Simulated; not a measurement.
# Ce (Fm-3m) at temperature and pressure

Wanted: expansion, heat capacity and stiffness of Ce along isobars.

Calculated with an electronic-structure code; DFT PBE, scalar-relativistic, plane waves, PAW.

### Step 1. The structure

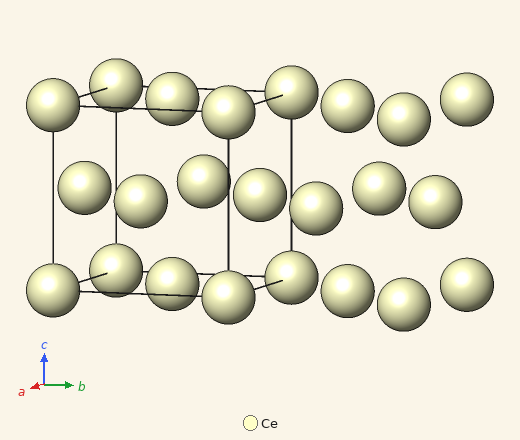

Start, viewed slightly off an axis; cerium light yellow. 1×2×1 cells are drawn. This picture shows the conventional cell, with its axes. Some periodic images of atoms are drawn too.

### Step 2. A first coarse run

A cheap single point shows whether the cell is a metal or an insulator and how far it is from rest; that sets the k-mesh and the occupations of what follows.

input.yaml

```yaml
crystal:
  lattice:
    - [0.0, 2.5806, 2.5806]
    - [2.5806, 0.0, 2.5806]
    - [2.5806, 2.5806, 0.0]
  atoms:
    - { symbol: Ce, position: [0.0, 0.0, 0.0] }
kpoints:
  mp_grid: { grid: [6, 6, 6] }
hamiltonian:
  xc: pbe
scf:
  occupations: { method: gaussian, width: 0.1 }
output:
  forces: true
  stress: true
  eigenvalues: true
```

The run is started by

```sh
> dft run input.yaml --threads 4 --pin off --max-ram 8192MiB --backend cpu --events-out ev --progress --plain --runs-dir out
```

Numbers of over 12 decimals in the logs are rounded to 6 here.

Log:

```text
band count auto-derived: 16 (N_el = 12.0; filled up to band 6; 10 by the electrons, moments and atoms)
Engine: dft, aarch64-unknown-linux-gnu
Pseudopotentials: kind: paw
Pseudopotential: Ce, paw, valence charge 12, recommended cutoff 420 eV (normal), Ce.paw
Functional definition: PBE
  parameter kappa = 0.804
  parameter beta = 0.066725
  exchange = pbe_x(kappa = kappa, mu = beta*pi^2/3)
  correlation = pbe_c(beta = beta)
Crystal: 1 atoms, lattice volume = 34.371 Å³
Basis set: ecut = 420 eV, 645 PW (Γ), exchange–correlation on 50×50×50 points (8 copies of the dense FFT grid, shifted against one another)
Bands: 16, of which v1, the nominal top of the filled ones, is band 6 counted from 1 (5 counted from 0)
Symmetry: 48 space group operations
Space group: Fm-3m (ITA 225), of the structure as read, at distance tolerance 3.3e-5 Å
k-points: 16 of 216
Non-local potential: Ce, projectors of the file, l = 0: 3, l = 1: 2, l = 2: 2, l = 3: 3
PAW form: soft (Blöchl's): semilocal exchange-correlation on the pseudo side does not see the compensation charge
PAW one-centre angular grid: Ce, 590 points (default); XC on 64 Gauss nodes
Initial density: superposition of atomic densities (neutral atoms: chi_scale 0, normalization atom), corrected by the library's trained network
Initial wavefunctions: pseudopotential atomic-orbital guess
Functional: x = pbe(κ = 0.804, μ = 0.219515), c = pbe(β = 0.066725)
SCF iter   1: F=—  HF=-6575.440497 eV  |F-HF|=—  |Δ(HF+E_count)|=         —  Δρ=9.64e-3  dr2=2.03e-2  ethr=1.77e-3  ⟨swp⟩=5.2  Hψ=1358  notcnv=0
preconditioner: auto → none  [metal: Δε(μ)=0.040 eV  Ē_g=12.111 eV  σ=0.100 eV  W_gap=0.22  n_scr=8 (ndim 8)  ℏωp=20.0 eV  f_vac=0.004  D(μ)=3.12/eV (n_scr^D=50)  sad-step TF]
SCF iter   2: F=—  HF=-6575.445791 eV  |F-HF|=—  |Δ(HF+E_count)|=   5.29e-3  Δρ=5.06e-3  dr2=5.27e-3  ethr=1.69e-4  ⟨swp⟩=1.0  Hψ=384  notcnv=0
SCF iter   3: F=—  HF=-6575.448444 eV  |F-HF|=—  |Δ(HF+E_count)|=   2.65e-3  Δρ=2.74e-4  dr2=1.52e-5  ethr=4.39e-5  ⟨swp⟩=2.1  Hψ=306  notcnv=0
SCF iter   4: F=—  HF=-6575.448438 eV  |F-HF|=—  |Δ(HF+E_count)|=   5.76e-6  Δρ=5.26e-5  dr2=3.10e-7  ethr=1.26e-7  ⟨swp⟩=2.2  Hψ=308  notcnv=0
iter 5 did not close the SCF: its close was put off for the readings that it lacked (scf_convergence_deferred on its scf_iter line)
SCF iter   5: F=-6575.448439 eV  HF=-6575.448439 eV  |F-HF|=8.00e-11  |Δ(HF+E_count)|=   4.68e-7  Δρ=2.69e-6  dr2=1.07e-9  ethr=2.58e-9  ⟨swp⟩=2.4  Hψ=334  notcnv=0
SCF iter   6: F=-6575.448439 eV  HF=-6575.448439 eV  |F-HF|=3.64e-12  |Δ(HF+E_count)|=   1.10e-9  Δρ=3.44e-7  dr2=1.85e-11  ethr=8.91e-12  ⟨swp⟩=5.9  Hψ=972  notcnv=0
SCF 1 converged in 6 iterations: F = -6575.448439 eV  dr2 = 1.85e-11
  greatest PAW one-centre occupation: 0.980 electrons in one spin orbital (limit 2), on the Ce atom at site 0 (counted from 0), in its partial waves of l = 0
SCF converged after 6 iterations
Free energy (F): -6575.448439 eV
Harris-Foulkes:  -6575.448439 eV  (|F-HF|=3.64e-12)
Internal energy: -6575.431629 eV  (E = F + TS)
E sigma→0 (E₀):  -6575.440034 eV
Entropy (-TS):   -0.016810 eV (-16.810 meV/atom)
Fermi energy:    12.157778 eV
--- Per-component energies (eV) ---
  E_band       = -29.747888
  E_kinetic    = 368.278459
  E_local      = -416.428500  (includes V_loc(G=0)·N_el)
  E_nonlocal   = -40.521302
  E_hartree    = 134.739261
  E_xc         = -221.712691
  E_vxc        = -245.830866  (∫ρ·V_xc dr)
  E_paw        = -5478.786319  (= ΣΔE_a)
  E_vpaw       = 35.275858  (= ΣTr[D̂ρ^β])
  E_aug_tail   = 0.000000  (compensation charges beyond the density's cutoff)
  E_ewald      = -921.000536
  E_smearing   = -0.016810  (= −TS)
  E_closure    = 0.000000  (closes the sum)
  Σ components = -6575.448439   (vs F -6575.448439, Δ=0.00e0)
--- Forces (eV/Å), atoms counted from 1 ---
  atom   1  Ce     0.00000000     0.00000000    -0.00000000
  max |Σ_I F_I| component: 8.22e-32 eV/Å
--- Stress (GPa, compression-positive) ---
       -6.418394       0.000000       0.000000
        0.000000      -6.418394      -0.000000
        0.000000       0.000000      -6.418394
  P = ⅓ Tr σ = -6.4184 GPa (-64.184 kbar)
--- Band table (eV; the first three rows and the last of 16) ---
  k-point 0: bands = [... 2 lower, -4.5218, -4.5218, 8.9307, 12.1108, 12.4411, 12.4411, 12.4411, 12.9211, ... 6 higher]
  k-point 1: bands = [... 2 lower, -4.5684, -4.5684, 9.7072, 12.0113, 12.3846, 12.4779, 12.4779, 12.7311, ... 6 higher]
  k-point 2: bands = [... 2 lower, -4.6593, -4.6593, 10.5207, 12.2322, 12.4130, 12.5260, 12.5260, 12.6607, ... 6 higher]
  k-point 15: bands = [... 2 lower, -5.2485, -5.0528, 10.9872, 11.6588, 12.4555, 12.4672, 12.5853, 12.6145, ... 6 higher]
```

Run time: 0.27 s. Hardware: 4 threads of Arm Neoverse V2, shared host; peak memory 0.28 GiB; 0.62 s of CPU time.

This run has no spin polarisation, although Ce can carry a moment.

Numbers from this step:

```yaml
pressure: -6.418 GPa
volume_per_atom: 34.37 Å³
gap_on_the_k_mesh: 0 eV
```

The start is under -6.4 GPa at this level and looks like a metal on this mesh.

### Step 3. Finding the static equilibrium

Phonons are second derivatives about a minimum, so cell and atoms are relaxed first, inside the symmetry of the start.

input.yaml, the sections that differ from step 2:

```yaml
kpoints:
  mp_grid: { grid: [14, 14, 14] }
output:
  forces: true
  stress: true
  eigenvalues: true
  write_density: true
  write_potential: true
  elf: true
  volumetric_format: npy
relax:
  adjacent_minimum: "off"
  f_tol: 0.005
  max_steps: 80
  cell: { stress_tol: 0.05 }
# crystal, hamiltonian, scf: as in step 2
```

Log:

```text
[...]
Crystal: 1 atoms, lattice volume = 34.371 Å³
Basis set: ecut = 420 eV, 645 PW (Γ), exchange–correlation on 50×50×50 points (8 copies of the dense FFT grid, shifted against one another)
Bands: 16, of which v1, the nominal top of the filled ones, is band 6 counted from 1 (5 counted from 0)
Symmetry: 48 space group operations
[...]
k-points: 104 of 2744
[...]
SCF iter   1: F=—  HF=-6575.406971 eV  |F-HF|=—  |Δ(HF+E_count)|=         —  Δρ=9.27e-3  dr2=1.73e-2  ethr=1.77e-3  ⟨swp⟩=5.5  Hψ=8919  notcnv=0
[...]
SCF iter   6: F=-6575.416035 eV  HF=-6575.416035 eV  |F-HF|=8.03e-10  |Δ(HF+E_count)|=  1.17e-10  Δρ=1.70e-6  dr2=9.25e-10  ethr=6.48e-11  ⟨swp⟩=9.8  Hψ=8372  notcnv=0
SCF 1 converged in 6 iterations: F = -6575.416035 eV  dr2 = 9.25e-10
[...]
relax step   1: F+E_penalty+E_count = -6575.41603521 eV  Δ(F+E_penalty+E_count) = +0.000e0 eV  max|allowed force component| = 0.000e0 eV/Å  Δτ_max = 0.0000 Å  P = -6.072 GPa  Ω = 34.371 Å³  (6 SCF iters, dr2 threshold 1.00e-7 eV, accepted)
Crystal: 1 atoms, lattice volume = 29.647 Å³
Basis set: ecut = 420 eV, 561 PW (Γ), exchange–correlation on 50×50×50 points (8 copies of the dense FFT grid, shifted against one another)
[...]
SCF iter   1: F=—  HF=-6575.627389 eV  |F-HF|=—  |Δ(HF+E_count)|=         —  Δρ=4.17e-2  dr2=5.18e-1  ethr=3.10e-3  ⟨swp⟩=4.4  Hψ=8547  notcnv=0
[...]
SCF iter   7: F=-6575.560416 eV  HF=-6575.560416 eV  |F-HF|=1.88e-8  |Δ(HF+E_count)|=   3.23e-7  Δρ=8.45e-6  dr2=2.07e-8  ethr=8.33e-10  ⟨swp⟩=11.9  Hψ=10585  notcnv=0
SCF 2 converged in 7 iterations: F = -6575.560416 eV  dr2 = 2.07e-8
relax step   2: F+E_penalty+E_count = -6575.56041556 eV  Δ(F+E_penalty+E_count) = -1.444e-1 eV  max|allowed force component| = 0.000e0 eV/Å  Δτ_max = 0.0000 Å  P = -3.372 GPa  Ω = 29.647 Å³  energy of the carried Pulay correction = +1.644e-4 eV  (7 SCF iters, dr2 threshold 1.00e-7 eV, accepted)
Crystal: 1 atoms, lattice volume = 25.324 Å³
Basis set: ecut = 420 eV, 531 PW (Γ), exchange–correlation on 50×50×50 points (8 copies of the dense FFT grid, shifted against one another)
SCF iter   1: F=—  HF=-6575.653166 eV  |F-HF|=—  |Δ(HF+E_count)|=         —  Δρ=3.94e-2  dr2=4.02e-1  ethr=3.10e-3  ⟨swp⟩=4.5  Hψ=8647  notcnv=0
[...]
SCF iter   7: F=-6575.590802 eV  HF=-6575.590802 eV  |F-HF|=1.39e-10  |Δ(HF+E_count)|=   6.66e-9  Δρ=1.73e-6  dr2=1.05e-10  ethr=8.33e-10  ⟨swp⟩=12.3  Hψ=10220  notcnv=0
SCF 3 converged in 7 iterations: F = -6575.590802 eV  dr2 = 1.05e-10
relax step   3: F+E_penalty+E_count = -6575.59080158 eV  Δ(F+E_penalty+E_count) = -3.039e-2 eV  max|allowed force component| = 0.000e0 eV/Å  Δτ_max = 0.0000 Å  P = +1.812 GPa  Ω = 25.324 Å³  energy of the carried Pulay correction = +3.378e-4 eV  (7 SCF iters, dr2 threshold 1.00e-7 eV, accepted)
[...]
relax step   4: F+E_penalty+E_count = -6575.59677395 eV  Δ(F+E_penalty+E_count) = -5.972e-3 eV  max|allowed force component| = 0.000e0 eV/Å  Δτ_max = 0.0000 Å  P = -0.290 GPa  Ω = 26.684 Å³  energy of the carried Pulay correction = +2.806e-4 eV  (6 SCF iters, dr2 threshold 1.00e-7 eV, accepted)
[...]
relax step   5: F+E_penalty+E_count = -6575.59697465 eV  Δ(F+E_penalty+E_count) = -2.007e-4 eV  max|allowed force component| = 0.000e0 eV/Å  Δτ_max = 0.0000 Å  P = -0.022 GPa  Ω = 26.487 Å³  energy of the carried Pulay correction = +2.887e-4 eV  (6 SCF iters, accepted)
Basis set: ecut = 420 eV, 531 PW (Γ), exchange–correlation on 48×48×48 points (8 copies of the dense FFT grid, shifted against one another)
[...]
SCF iter   6: F=-6575.596762 eV  HF=-6575.596762 eV  |F-HF|=3.64e-12  |Δ(HF+E_count)|=  9.09e-13  Δρ=2.83e-8  dr2=1.88e-13  ethr=1.00e-12  ⟨swp⟩=4.4  Hψ=5734  notcnv=0
SCF 6 converged in 6 iterations: F = -6575.596762 eV  dr2 = 1.88e-13
relax step   6: F+E_penalty+E_count = -6575.59676169 eV  Δ(F+E_penalty+E_count) = +2.130e-4 eV  max|allowed force component| = 0.000e0 eV/Å  Δτ_max = 0.0000 Å  P = -0.025 GPa  Ω = 26.487 Å³  stress off target by 2.52e-2 GPa  SCF on the basis re-selected at this cell (its energy is not comparable with the rows above)  (6 SCF iters)
basis re-selected at this cell: Δ(F+E_penalty+E_count) = +2.130e-4 eV, ΔP = -0.003 GPa vs the last step (what re-selecting the basis moved, of the pressure what is left beyond the Pulay correction that the steps carried, after the strain that the cell walked since its last selection, with what the two solves' SCF thresholds leave and, on support functions, any second-order correction that the steps lacked; it is no measure of the basis error at this ecutwfc). The dense FFT grid was sized anew with the basis: this SCF ran on 24×24×24 points, the steps before it on 25×25×25, so part of this shift can come from that change (see relax.cell in the input reference). [rest of the remark cut]
SCF converged after 6 iterations
Free energy (F): -6575.596762 eV
[...]
Internal energy: -6575.583046 eV  (E = F + TS)
E sigma→0 (E₀):  -6575.589904 eV
Entropy (-TS):   -0.013715 eV (-13.715 meV/atom)
Fermi energy:    16.367268 eV
[...]
--- Stress (GPa, compression-positive) ---
       -0.025212      -0.000000      -0.000000
       -0.000000      -0.025212      -0.000000
       -0.000000      -0.000000      -0.025212
  P = ⅓ Tr σ = -0.0252 GPa (-0.252 kbar)
--- Band table (eV; the first three rows and the last of 104) ---
  k-point 0: bands = [... 2 lower, 0.4334, 0.4334, 13.4895, 16.1609, 16.7527, 16.7527, 16.7527, 17.5115, ... 6 higher]
  k-point 1: bands = [... 2 lower, 0.4146, 0.4146, 13.7201, 16.0977, 16.7324, 16.7611, 16.7611, 17.3760, ... 6 higher]
  k-point 2: bands = [... 2 lower, 0.3624, 0.3624, 14.2777, 15.9993, 16.6742, 16.7869, 16.7869, 17.1924, ... 6 higher]
  k-point 103: bands = [... 2 lower, -1.2940, -0.6898, 15.0501, 16.0699, 16.6321, 16.6404, 17.0442, 17.0616, ... 6 higher]
--- Relaxed structure (5 steps of the walk, 5 accepted, 1 SCFs on fresh bases) ---
  F+E_penalty+E_count = -6575.59676169 eV   max|allowed force component| = 0.000e0 eV/Å   (the final SCF, on the basis selected at the relaxed cell)
  cell:  # Å, volume = 26.4874 Å³
    - [0, 2.365935, 2.365935]
    - [2.365935, 0.0, 2.365935]
    - [2.365935, 2.365935, 0]
  atoms:
    - { symbol: Ce, position: [0.0, 0.0, 0.0] }
```

Elapsed: 4 s, on 4 threads; peak memory 0.37 GiB.

Step by step:

```csv
step,energy less that of the first step (eV),largest force component (eV/Å),pressure (GPa),volume (Å³)
1,0.0000,0.0000,-6.07,34.37
2,-0.1444,0.0000,-3.37,29.65
3,-0.1748,0.0000,1.81,25.32
4,-0.1807,0.0000,-0.29,26.68
5,-0.1809,0.0000,-0.02,26.49
6*,-0.1807,0.0000,-0.03,26.49
```

Relaxation steps marked * repeat the geometry before them on a plane-wave basis chosen anew for their cell, so energy and pressure can jump there.

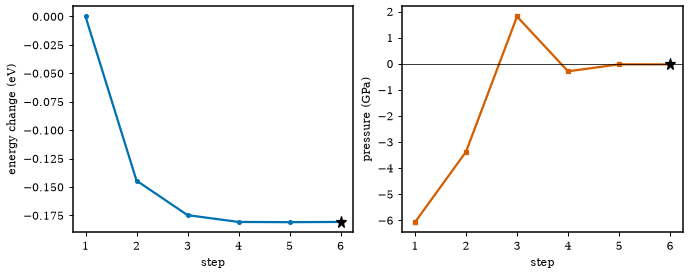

Energy and pressure along the relaxation. Stars mark steps on a basis chosen anew.

| conventional cell, symmetrised | before | after | change |
| --- | --- | --- | --- |
| a (Å) | 5.161 | 4.732 | -8.3 % |
| b (Å) | 5.161 | 4.732 | -8.3 % |
| c (Å) | 5.161 | 4.732 | -8.3 % |
| volume (Å³/atom) | 34.37 | 26.49 | -22.9 % |

The relaxed structure:

```cif
data_structure
_symmetry_space_group_name_H-M 'P 1'
_symmetry_Int_Tables_number 1
_cell_length_a 3.3459
_cell_length_b 3.3459
_cell_length_c 3.3459
_cell_angle_alpha 60.000
_cell_angle_beta 60.000
_cell_angle_gamma 60.000
_cell_volume 26.49
loop_
_atom_site_label
_atom_site_type_symbol
_atom_site_fract_x
_atom_site_fract_y
_atom_site_fract_z
_atom_site_occupancy
Ce1 Ce 0.00000 0.00000 0.00000 1
```

Numbers from this step:

```
pressure        : -0.02521 GPa
volume per atom : 26.49 Å³
```

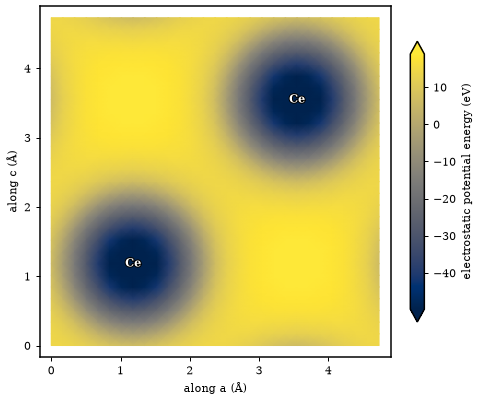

Electrostatic potential energy in the ac plane of the conventional cell at fractional y = 0.000, with atoms of Ce within 0.2 Å of it. With pseudopotentials it is smooth inside the atoms' cores, unlike the true potential. The map starts off the cell's origin, so that atoms lie inside it.

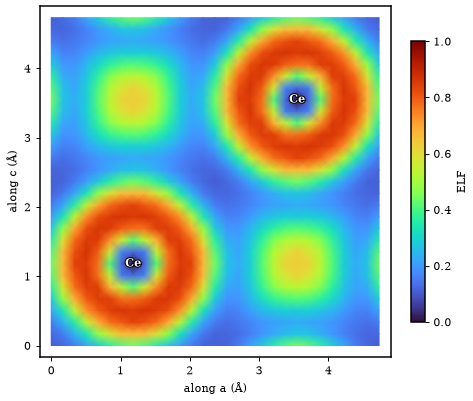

ELF in the ac plane of the conventional cell at fractional y = 0.000, with atoms of Ce within 0.2 Å of it. It is the smooth field of the valence electrons, not physical close to the nuclei. The map starts off the cell's origin, so that atoms lie inside it.

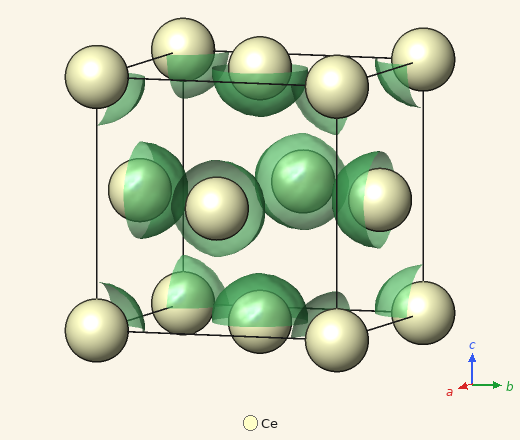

Surface of ELF = 0.79.

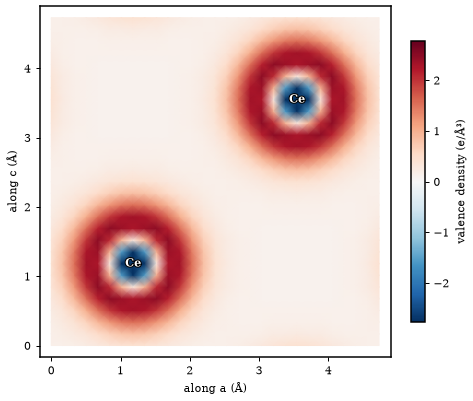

Valence density in the ac plane of the conventional cell at fractional y = 0.000, with atoms of Ce within 0.2 Å of it. It is the smooth field of the valence electrons, not physical close to the nuclei. The map starts off the cell's origin, so that atoms lie inside it.

The relaxation ends with a pressure of -0.03 GPa.

(Part 1 of 4 ends here.)

[Logs are printed without paths, hosts, clocks, repeated set-up lines and the standing remarks that a program may print on its own settings, such as how far it seeks lower states.]

[Hosts, paths, dates, database ids (printed as entryN), source tags and the programs' standing remarks are cut or masked in the printed files.]

[A step with changed settings may run another functional than the one named; its input shows which.]

[Pressures of single members of a volume series are the stress at the run's cutoff; with an incomplete basis they can lie off −dE/dV of the same runs, and they are not shown converged.]
